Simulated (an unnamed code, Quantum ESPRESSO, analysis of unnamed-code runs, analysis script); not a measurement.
# Al_N in AlN (P6_3mc): one cell, two programs (unnamed code and Quantum ESPRESSO), part 2 of 2

Aim: the levels of Al_N in AlN (P6_3mc) from two independent programs, on the same model: a cell of 72 host atoms with 1 N taken out and 1 Al put in. One script applies the same correction to both.

The unnamed code and Quantum ESPRESSO ; two programs on one cell.

So far: Starting point; the unnamed code: the charge states.

**3. Quantum ESPRESSO: the charge states**

Level of this step: Quantum ESPRESSO plane-wave DFT, PBEsol, GBRV 1.5 PBEsol potentials; relaxation of all atoms of a defect supercell at fixed charge in a uniform background (Quantum ESPRESSO).

Each charge needs its own total energy at its own relaxed structure. Quantum ESPRESSO starts from the structures that the unnamed code relaxed in the same cell. A uniform background keeps charged cells neutral.

Method: Quantum ESPRESSO plane-wave DFT, PBEsol, GBRV 1.5 PBEsol potentials. One state in full; the table below says how the others differ.

The input, pw.in:

```
&CONTROL
  calculation = 'relax'
  prefix = 'pwscf'
  outdir = './tmp'
  pseudo_dir = './pseudo'
  tprnfor = .true.
  disk_io = 'low'
  nstep = 70
  forc_conv_thr = 0.00078
  etot_conv_thr = 0.0001
/
&SYSTEM
  ibrav = 0
  nat = 72
  ntyp = 2
  ecutwfc = 40
  ecutrho = 324
  nbnd = 148
  occupations = 'fixed'
  tot_charge = -2
  nosym = .true.
/
&ELECTRONS
  conv_thr = 7d-08
  electron_maxstep = 100
  mixing_beta = 0.5
/
&IONS
  ion_dynamics = 'bfgs'
/
ATOMIC_SPECIES
Al    26.9815 al_pbesol_v1.uspp.F.UPF
N     14.0070 n_pbesol_v1.2.uspp.F.UPF
CELL_PARAMETERS angstrom
   9.3449669604   -0.0000000009    0.0000000000
  -4.6724836302    8.0929788684    0.0000000000
   0.0000000000    0.0000000000    9.9778324024
ATOMIC_POSITIONS crystal
Al     0.2268156552    0.1130716617    0.2523164724
Al     0.1154239875    0.2244310188    0.4999272071
N      0.2133949526    0.1012752569    0.4422856549
[... 7 atom lines left out ...]
N      0.2130761583    0.4463016390    0.4423440993
[... 14 atom lines left out ...]
Al     0.4297308342    0.1925517560    0.5118323126
N      0.5536407868    0.1006605089    0.4422292882
[... 5 atom lines left out ...]
Al     0.5558974444    0.4444023849    0.1795074516
Al     0.4297125360    0.5704717093    0.5115703196
Al     0.5550667546    0.4442292373    0.4144968612
[... 1 atom line left out ...]
Al     0.5555205746    0.4444283747    0.6708794408
[... 5 atom lines left out ...]
N      0.5539646807    0.7870071975    0.4420838503
[... 14 atom lines left out ...]
Al     0.8071198872    0.5702762847    0.5114205252
N      0.8992723223    0.4464246162    0.4420366928
[... 7 atom lines left out ...]
N      0.8987666835    0.7866635265    0.4421092718
[... 4 atom lines left out ...]
N      0.7781918973    0.8893935970    0.6912360504
K_POINTS crystal
1
0.25 0.25 0.25 1.0
```

The input, pp_potential.in:

```
&INPUTPP
  prefix = 'pwscf'
  outdir = './tmp'
  filplot = 'potential.dat'
  plot_num = 11
/
&PLOT
  nfile = 1
  filepp(1) = 'potential.dat'
  iflag = 3
  output_format = 6
  fileout = 'potential.cube'
/
```

Started as:

```sh
$ OMP_NUM_THREADS=1 mpirun -n 4 pw.x -in pw.in > pw.out
$ OMP_NUM_THREADS=1 mpirun -n 4 pp.x -in pp_potential.in > pp_potential.out
```

What it wrote:

```text
[shortened: banners, details of potentials and solvers, and blank lines are left out]
     bravais-lattice index     =            0
     lattice parameter (alat)  =      17.6594  a.u.
     unit-cell volume          =    5092.3586 (a.u.)^3
     number of atoms/cell      =           72
     number of atomic types    =            2
     number of electrons       =       288.00
     number of Kohn-Sham states=          148
     kinetic-energy cutoff     =      40.0000  Ry
     charge density cutoff     =     324.0000  Ry
     scf convergence threshold =      7.0E-08
     mixing beta               =       0.5000
     number of iterations used =            8  plain     mixing
     energy convergence thresh.=      1.0E-04
     force convergence thresh. =      7.8E-04
     Exchange-correlation= SLA  PW   PSX  PSC
                           (   1   4  10   8   0   0   0)
     nstep                     =           70
     crystal axes: (cart. coord. in units of alat)
               a(1) = (   1.000000  -0.000000   0.000000 )
[...]
new trust radius        =       0.0027216561 bohr
[...]
ATOMIC_POSITIONS (crystal)
Al               0.2268158700        0.1130746600        0.2523306181
[...]
Self-consistent Calculation
[...]
k = 0.2500 0.4330 0.2341 ( 21770 PWs)   bands (ev):
    -7.9845  -7.7018  -7.5521  -7.4837  -7.2434  -7.0700  -6.7998  -6.7604
[...]
highest occupied, lowest unoccupied level (ev):     9.8615   11.9275
!    total energy              =    -955.31553900 Ry
[...]
convergence has been achieved in   7 iterations
     Forces acting on atoms (cartesian axes, Ry/au):
     atom    1 type  1   force =    -0.00003854   -0.00001428   -0.00002854
[...]
Total force =     0.001511     Total SCF correction =     0.000007
[...]
bfgs converged in   4 scf cycles and   3 bfgs steps
[...]
End of BFGS Geometry Optimization
     Final energy             =    -955.3155390020 Ry
[...]
ATOMIC_POSITIONS (crystal)
Al               0.2268093564        0.1130772368        0.2523517408
[...]
JOB DONE.
```

The runs, on 4 MPI ranks of Arm Neoverse V1, shared host:

```
charge  moment held (μB)                k-points   occupations    outcome  force calls  largest force component (eV/Å)
    −2           no spin  one point at (¼, ¼, ¼)         fixed  converged            4                           0.014
    +2           no spin  one point at (¼, ¼, ¼)  0.01 eV wide  converged            2                           0.019
     0           no spin  one point at (¼, ¼, ¼)  0.01 eV wide  converged            3                           0.015
    −1                 1  one point at (¼, ¼, ¼)         fixed  converged            7                           0.015
    +1                 1  one point at (¼, ¼, ¼)         fixed  converged            2                           0.018
```

**4. Corrections**

A charged cell interacts with its periodic copies and the background. The energy of a point charge, screened by the host's static dielectric constant, removes the leading part. The potential at far atoms (Gaussian weight of 0.7 Å), less the host's and less the model's, gives a shift, which enters times the charge. Each program has its own host run, band edges and elemental references.

unnamed code, by state, in eV:

```
charge  moment (μB)  energy over the host, electrons at the valence top  point-charge term  shift at far sites  its spread  correction
    −2            0                                            -128.558              1.044               0.079       0.134       0.886
    +2            0                                            -140.391              1.044              -0.125       0.202       0.794
     0            0                                            -134.509              0.000              -0.026       0.166       0.000
    −1            1                                            -131.562              0.261               0.056       0.133       0.204
    +1            1                                            -137.439              0.261              -0.082       0.207       0.179
```

Quantum ESPRESSO, by state, in eV:

```
charge  moment (μB)  energy over the host, electrons at the valence top  point-charge term  shift at far sites  its spread  correction
    −2            0                                             200.126              1.044               0.064       0.151       0.915
    +2            0                                             188.424              1.044              -0.146       0.204       0.751
     0            0                                             194.231              0.000              -0.043       0.168       0.000
    −1            1                                             197.163              0.261               0.042       0.154       0.219
    +1            1                                             191.338              0.261              -0.102       0.208       0.159
```

**5. Side by side**

Gap and levels in eV, each from its own valence top; in brackets without the correction:

```
         program    gap        (+2/+1)         (+1/0)         (0/−1)        (−1/−2)
         unnamed  4.084  2.337 (2.952)  2.751 (2.930)  3.152 (2.947)  3.685 (3.004)
Quantum ESPRESSO  4.075  2.322 (2.914)  2.733 (2.892)  3.151 (2.932)  3.659 (2.963)
```

Formation energies in eV, Fermi level at the valence top, the exchanged atoms taken from or given to their elements:

```
charge  unnamed  Quantum ESPRESSO  difference
    +2   6.473             6.554       0.081
    +1   8.809             8.876       0.067
     0  11.560            11.608       0.048
    −1  14.711            14.759       0.048
    −2  18.397            18.419       0.022
```

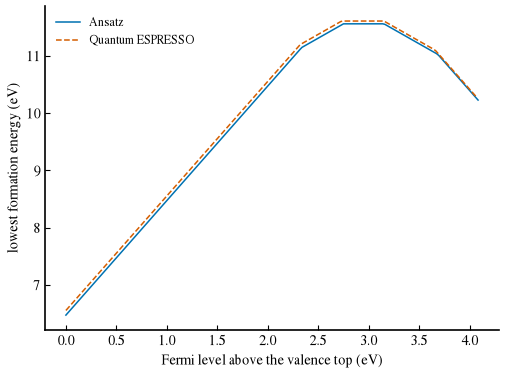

Lowest formation energy against the Fermi level, by program.

**6. Summary of results**

```
difference in the gap                    : 0.009 eV
largest difference in a level            : 0.026 eV
largest difference in a formation energy : 0.081 eV
```

The corrected levels differ by at most 0.026 eV, at (−1/−2), the gaps by 0.009 eV and the formation energies by 0.081 eV. The unnamed code gives (+2/+1) at 2.34, (+1/0) at 2.75, (0/−1) at 3.15 and (−1/−2) at 3.69 eV above the valence top, in a gap of 4.08 eV (charges −2 to +2 were run). Quantum ESPRESSO gives (+2/+1) at 2.32, (+1/0) at 2.73, (0/−1) at 3.15 and (−1/−2) at 3.66 eV above the valence top, in a gap of 4.08 eV (charges −2 to +2 were run). From the first structures the second relaxations gained under 0.001 eV. The remarks that follow take the numbers of the unnamed code. At this k-point the host supercell misses the unit cell's energy on a dense mesh by 0.016 eV an atom, so the levels may move on a mesh. The largest move off an ideal site is 0.7 Å at charge −1 and 1.0 Å at +2; each charge was relaxed from one start, so a lower structure may have been missed. At some charges Al35 ends up to 1.0 Å off the site that it was put on. The potential shift scatters over the far sites; times the charge that is up to 0.40 eV, a measure of how far the corrections hold. The elemental reference is the N2 molecule, taken at 0 K, with no correction of the binding and no zero-point energy. Core time for the states listed: 58 min with the unnamed code, the first from displaced ideal sites and the others chained to it, on shared hosts. Agreement tests the programs, not the model: both share the functional (unnamed code's PAW files were made with PBE), the cell, the sampling and the correction. Limits: one k-point off the zone centre stands for the whole zone; the host was not tested for a distortion of lower energy; PBEsol makes the gap too small and tends to spread out bound carriers.

[Logs are printed without paths, hosts, clocks, repeated set-up lines and the standing remarks that a program may print on its own settings, such as how far it seeks lower states.]

[Hosts, paths, dates, database ids (printed as entryN), source tags and the programs' standing remarks are cut or masked in the printed files.]

[Where a table of states has a column of steps, it counts the stored structures, which are thinned; the runs took as many ionic steps or more.]

[For some hosts the program warned that the k-mesh of the response run may be too coarse for force constants and the static dielectric constant; such warnings are not shown here.]

[This study's Quantum ESPRESSO runs used version 7.5.]
